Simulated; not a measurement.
# GdSi2Rh2: which magnetic order is lowest, part 2 of 2

Does GdSi2Rh2 prefer parallel or opposed moments?

Plane-wave spin-polarised DFT; first run at PBE with U = 6 eV on Gd f; each input names its own settings.

So far, largest site moment (μB): step 2 (start 1: ferro +) 7.09; step 3 (start 2: antiferro q=(0,1/2,0) +−) 7.08.

In doubt: couplings from runs with rigid moments are approximate, which bears on exchange couplings and what follows from them.

## Step 4: Start 3: antiferro q=(1/2,1/2,1/2) +−

Level of this step: PBE with U = 6 eV on Gd f; plane-wave spin-polarised DFT, collinear, PAW, self-consistent single point; PAW set soft_1.

A self-consistent run from these starting moments shows which magnetic state they lead to.

This order needs a doubled cell of 10 atoms.

This run holds the same structure in another cell (a 5.769 → 11.538 Å, b 11.538 → 10.013 Å, c 5.769 → 4.054 Å, α 138.9 → 90.0°, β 138.9 → 69.4°, γ 59.6 → 29.8°).

The input, input.yaml:

```yaml
crystal:
  lattice:
    - [-4.05424238, 4.05424238, 10.01273696]
    - [0.0, 0.0, 10.01273696]
    - [0.0, 4.05424238, 0.0]
  atoms:
    - { symbol: Gd, position: [0.0, 0.0, 0.0], spin: 7.0 }
    - { symbol: Gd, position: [0.5, 0.0, 0.0], spin: -7.0 }
    - { symbol: Si, position: [0.0, 0.62313372, 0.0] }
    - { symbol: Si, position: [0.5, 0.62313372, 0.0] }
    - { symbol: Si, position: [0.0, 0.37686628, 0.0] }
    - { symbol: Si, position: [0.5, 0.37686628, 0.0] }
    - { symbol: Rh, position: [0.0, 0.25, 0.5] }
    - { symbol: Rh, position: [0.5, 0.25, 0.5] }
    - { symbol: Rh, position: [0.5, 0.75, 0.5] }
    - { symbol: Rh, position: [0.0, 0.75, 0.5] }
magnetization:
  spin_polarized: true
kpoints:
  mp_grid: { grid: [5, 10, 10] }
hamiltonian:
  xc: pbe
  hubbard: { sites: [{ species: Gd, l: f, u_eff: 6.0 }] }
  pseudopotentials: { kind: paw, paw: { folder: soft_1 } }
scf:
  occupations: { method: fermi_dirac, width: 0.05 }
  lower_state_search: "off"
checkpoint:
  write: ground.run
  compress: false
  write_wavefunctions: false
  write_every: 100000
```

Launch:

```sh
$ dft run input.yaml --threads 4 --pin off --max-ram 8192MiB --backend cpu --events-out ev --progress --plain --runs-dir out
```

Numbers of over 12 decimals in the logs are rounded to 6 here.

Output:

```text
[...]
Crystal: 10 atoms, lattice volume = 164.578 Å³
Basis set: ecut = 420 eV, 3249 PW (Γ), FFT grids on a1−a2−a3, a2, a3
Bands: 81, of which v1, the nominal top of the filled ones, is band 60 counted from 1 (59 counted from 0)
Symmetry: 16 space group operations
[...]
k-points: 63 of 500
[...]
Starting moments: Σ|m| = 14 μB on 2 of 10 sites
[...]
Free energy (F): -46831.123279 eV
[...]
Internal energy: -46831.091859 eV  (E = F + TS)
E sigma→0 (E₀):  -46831.107569 eV
Entropy (-TS):   -0.031419 eV (-3.142 meV/atom)
Fermi energy:    16.078278 eV
[...]
Occupation matrices written to <dir>
[key lines of the parts left out:]
SCF converged after 14 iterations
Magnetization: 0.0000 μB (60.0000 up, 60.0000 down)
```

Wall time 39 s (4 threads of Arm Neoverse N1, shared host); peak memory 1.6 GiB; 2.6 min of CPU time.

Site moment by atom:

| atom | site moment (μB) |
| --- | --- |
| Gd1 | 7.12 |
| Gd2 | -7.12 |
| Si3 | 0.00 |
| Si4 | 0.00 |
| Si5 | 0.00 |
| Si6 | 0.00 |
| Rh7 | 0.00 |
| Rh8 | 0.00 |
| Rh9 | 0.00 |
| Rh10 | 0.00 |

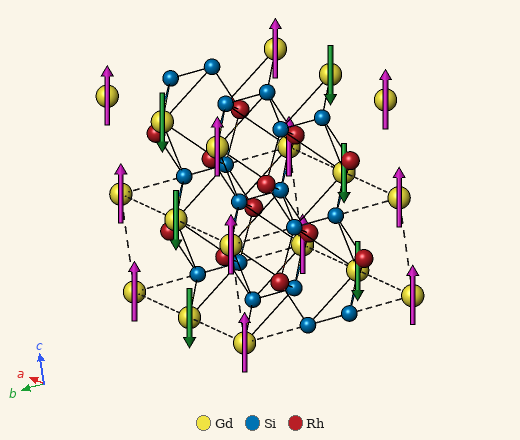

Site moment as arrows, the longest 7.12 μB. Up and down stand for the sign. Arrows give size and sign along the axis of quantisation, drawn up and down the page. The two directions have two colours. Bonds to atoms that aren't drawn are left out. 1×1×2 cells are drawn. Some periodic images of atoms are drawn too.

The run ends antiferromagnetic, with moments up to 7.12 μB, 2.46 meV an atom below the first run in free energy.

## Step 5: Run 4 (antiferro q=(0,0,1/2) +−)

This order needs a doubled cell of 10 atoms.

This run holds the same structure in another cell (a 11.538 → 5.769 Å, b 10.013 → 5.769 Å, c 4.054 → 11.538 Å, α 90.0 → 138.9°, β 69.4 → 138.9°, γ 29.8 → 59.6°).

input.yaml, the sections that differ from step 4:

```yaml
crystal:
  lattice:
    - [-2.02712119, 2.02712119, 5.00636848]
    - [2.02712119, -2.02712119, 5.00636848]
    - [4.05424238, 4.05424238, -10.01273696]
  atoms:
    - { symbol: Gd, position: [0.0, 0.0, 0.0], spin: 7.0 }
    - { symbol: Gd, position: [0.0, 0.0, 0.5], spin: -7.0 }
    - { symbol: Si, position: [0.62313372, 0.62313372, 0.0] }
    - { symbol: Si, position: [0.62313372, 0.62313372, 0.5] }
    - { symbol: Si, position: [0.37686628, 0.37686628, 0.0] }
    - { symbol: Si, position: [0.37686628, 0.37686628, 0.5] }
    - { symbol: Rh, position: [0.75, 0.25, 0.25] }
    - { symbol: Rh, position: [0.75, 0.25, 0.75] }
    - { symbol: Rh, position: [0.25, 0.75, 0.25] }
    - { symbol: Rh, position: [0.25, 0.75, 0.75] }
kpoints:
  mp_grid: { grid: [10, 10, 5] }
# magnetization, hamiltonian, scf, checkpoint: as in step 4
```

Output:

```text
[...]
Crystal: 10 atoms, lattice volume = 164.578 Å³
Basis set: ecut = 420 eV, 3243 PW (Γ), FFT grids on a1+a2+a3, a2, −a1+a2
Bands: 81, of which v1, the nominal top of the filled ones, is band 60 counted from 1 (59 counted from 0)
Symmetry: 8 space group operations
[...]
k-points: 93 of 500
[...]
Starting moments: Σ|m| = 14 μB on 2 of 10 sites
[...]
Free energy (F): -46831.113587 eV
[...]
Internal energy: -46831.081747 eV  (E = F + TS)
E sigma→0 (E₀):  -46831.097667 eV
Entropy (-TS):   -0.031840 eV (-3.184 meV/atom)
Fermi energy:    16.092395 eV
[...]
Occupation matrices written to <dir>
[key lines of the parts left out:]
SCF converged after 14 iterations
Magnetization: 0.0000 μB (60.0000 up, 60.0000 down)
```

Run time: 55 s. Hardware: 4 threads; peak memory 2 GiB.

The run ends antiferromagnetic, with moments up to 7.11 μB, 1.49 meV an atom below the first run in free energy.

## Step 6: The states side by side

Lowest of the starts tried; no proof of the ground state. Ranking, by row:

| typed order | final state | order kept | energy over the lowest (meV an atom) | energy (meV a magnetic atom) | largest moment (μB) | net moment (μB a cell) | atoms |
| --- | --- | --- | --- | --- | --- | --- | --- |
| antiferro q=(1/2,1/2,1/2) +- | antiferromagnetic | yes | 0 | 0 | 7.123 | 0 | 10 |
| antiferro q=(0,0,1/2) +- | antiferromagnetic | yes | 0.969 | 4.846 | 7.113 | 0 | 10 |
| ferro + | ferromagnetic | yes | 2.462 | 12.31 | 7.095 | 7.245 | 5 |
| antiferro q=(0,1/2,0) +- | antiferromagnetic | yes | 2.918 | 14.59 | 7.084 | 0 | 10 |

## Step 7: Against a Heisenberg model

Couplings from a run on the lowest state (rigid moments), the nearest shells, then any above a tenth of the largest J:

| pair | distance (Å) | mean J (meV) | range within the shell (meV) |
| --- | --- | --- | --- |
| Gd–Gd | 4.05 | -0.151 | 0 |
| Gd–Gd | 5.73 | 0.651 | 0 |
| Gd–Gd | 5.77 | -0.464 | 0 |
| Gd–Gd | 8.11 | 0.198 | 0 |
| Gd–Gd | 8.13 | -0.0397 | 0 |
| Gd–Gd | 9.07 | 0.00709 | 0 |
| Gd–Gd | 9.95 | 0.00877 | 0 |
| Gd–Gd | 10.01 | 0.0445 | 0 |

With E = −Σ J e·e over ordered pairs, summed pair by pair out to 11.48 Å, the orders cost (meV a magnetic atom):

| typed order | self-consistent | from the couplings |
| --- | --- | --- |
| antiferro q=(1/2,1/2,1/2) +- | 0.0 | 0.0 |
| antiferro q=(0,0,1/2) +- | 4.8 | 3.0 |
| ferro + | 12.3 | 8.2 |
| antiferro q=(0,1/2,0) +- | 14.6 | 9.0 |

## Step 8: Summary of results

```yaml
lowest_state_found: antiferromagnetic (typed antiferro q=(1/2,1/2,1/2) +−)
largest_site_moment_in_that_state: 7.12 μB
net_moment_a_cell_in_that_state: 0 μB
next_state: antiferromagnetic, 4.85 meV a magnetic atom higher
```

**Reading.** Of the runs that finished, the antiferromagnetic state from the start «antiferro q=(1/2,1/2,1/2) +−» lies lowest, with moments up to 7.12 μB, 4.8 meV a magnetic atom below the next, another antiferromagnetic state. The moments on Gd change by no more than 1 % between the orders, so they keep their size. The couplings rank the orders as the self-consistent runs do; the largest miss is 5.63 meV, on an order at 14.6 meV.

What this leaves open: Only free energies at a smearing of 0.05 eV are compared; with states at the Fermi level the differences shift at zero width. Only 4 distinct collinear end states were compared; further patterns, canted and longer-period orders are not in the ranking. The cell is a computed entry of a database, at its computed volume; whether it is the phase that this substance takes at low temperature was not checked, so the results belong to this structure alone. The program's own search for lower states was off in the run that this rests on. The 4f shell is half filled, so it carries no orbital moment to first order.

[Logs and program files are shortened in this print: banners, set-up blocks, solver, clock and traceback lines can be left out without a mark of their own.]

[Logs are printed without paths, hosts, clocks, repeated set-up lines and the standing remarks that a program may print on its own settings, such as how far it seeks lower states.]

[Hosts, paths, dates, database ids (printed as entryN), source tags and the programs' standing remarks are cut or masked in the printed files.]

[Where a cell is said to come from a database of computed structures, the database is the Materials Project.]
